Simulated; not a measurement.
**Run report: C$_{2}$H$_{6}$AlNS (charge −1), single-point calculation**

The run: single-point calculation of C$_{2}$H$_{6}$AlNS, charge −1, multiplicity 2. Method and program: UKS HSE06/cc-pVDZ.

Some settings of this run were made unusual or wrong on purpose. The geometry comes from this level: PBE0-D4/def2-TZVP.

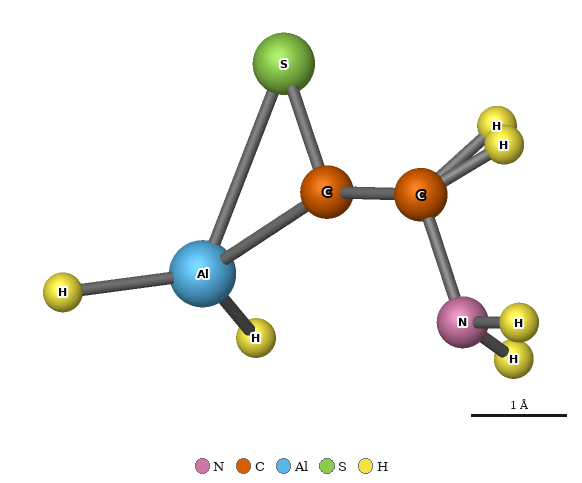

The structure (ball-and-stick view, seen at a tilt). Sticks mark near contacts.

### Input file
```yaml
crystal:
  periodic: [false, false, false]
  atoms:
    - {symbol: N, position_ang: [-0.736220, 1.643330, -0.084288]}
    - {symbol: C, position_ang: [-0.834688, 0.422169, 0.686459]}
    - {symbol: C, position_ang: [0.103037, -0.615364, 0.215776]}
    - {symbol: Al, position_ang: [1.681323, -1.202159, -0.788727]}
    - {symbol: S, position_ang: [0.031013, -2.206707, 0.629610]}
    - {symbol: H, position_ang: [-1.057513, 1.494955, -1.032403]}
    - {symbol: H, position_ang: [-1.310544, 2.370741, 0.321002]}
    - {symbol: H, position_ang: [-1.846976, 0.291667, 0.767187]}
    - {symbol: H, position_ang: [-1.846976, -0.008333, 0.767187]}
    - {symbol: H, position_ang: [1.465855, -1.539242, -2.321320]}
    - {symbol: H, position_ang: [3.094942, -1.052971, -0.092969]}
basis:
  gaussian: {orbitals: cc-pVDZ}
total_charge: -1
magnetization: {spin_polarized: true, initial_magnetization: 1}
hamiltonian: {xc: {name: HSE06}}
accuracy: high
```

Run on 4 threads of Intel Xeon, 15 GiB of memory available, shared host.

Launched with:
```bash
dft run in.yaml --threads 4 --pin off --events-out ev --progress --plain --max-ram 10444MiB
```

### What the program printed
```
Functional definition: HSE06
  name "HSE06"
  cite "Heyd, Scuseria & Ernzerhof, J. Chem. Phys. 118, 8207 (2003) doi:10.1063/1.1564060"
  cite "Krukau, Vydrov, Izmaylov & Scuseria, J. Chem. Phys. 125, 224106 (2006) doi:10.1063/1.2404663"
  cite "Heyd & Scuseria, J. Chem. Phys. 120, 7274 (2004) doi:10.1063/1.1668634"
  cite "Ernzerhof & Perdew, J. Chem. Phys. 109, 3313 (1998) doi:10.1063/1.476928"
  cite "Perdew, Burke & Ernzerhof, Phys. Rev. Lett. 77, 3865 (1996) doi:10.1103/PhysRevLett.77.3865"
  parent pbe
  parameter a = 0.25
  parameter omega = 0.11/bohr
  # The whole range is PBE's own exchange, as in plane waves. The composition of these papers is wPBEh.
  exchange = pbe_x - a*pbe_x_sr(omega) + a*exact_x_sr(omega)
  correlation = pbe_c
2553 factors; integrals over basis functions are off by at most 3.8e-9 eV
118 factors; integrals over basis functions are off by at most 1.6e-9 eV
mean field evaluation 1: about -21057.9014 eV, gradient 2.3e1 eV
mean field evaluation 2: about -21054.4931 eV, gradient 3.4e1 eV
mean field evaluation 4: about -21060.6644 eV, gradient 2.5e0 eV
mean field evaluation 8: about -21061.0638 eV, gradient 3.8e-1 eV
mean field evaluation 16: about -21061.0652 eV, gradient 2.1e-3 eV
mean field evaluation 32: about -21061.0652 eV, gradient 7.2e-8 eV
mean field -21061.06519033 eV, -773.9798700421 hartree, gradient 7.2e-8 eV, S^2 0.759754; 0 other end points of the search recorded, 0 dependent functions left out
reference -21061.06519440 eV, -773.9798701914 hartree; 28, 27 occupied and 80, 81 virtual orbitals, 2553 factors
Total energy: -21061.06519440 eV, -773.9798701914 hartree
```

### What the run reported

```json
{"quantity": "outcome", "value": "converged"}
{"quantity": "total energy", "value": "−21061.0652 eV"}
{"quantity": "⟨S²⟩", "value": "0.760"}
{"quantity": "SCF solution under orbital rotations", "value": "stable"}
{"quantity": "wall time", "value": "5.5 s (CPU time 20 s)"}
{"quantity": "peak memory", "value": "0.74 GiB"}
```

### What went wrong

This input holds a deliberate fault: two atoms are placed far too close. The program still converged, but the numbers can't be taken as results for the intended system.
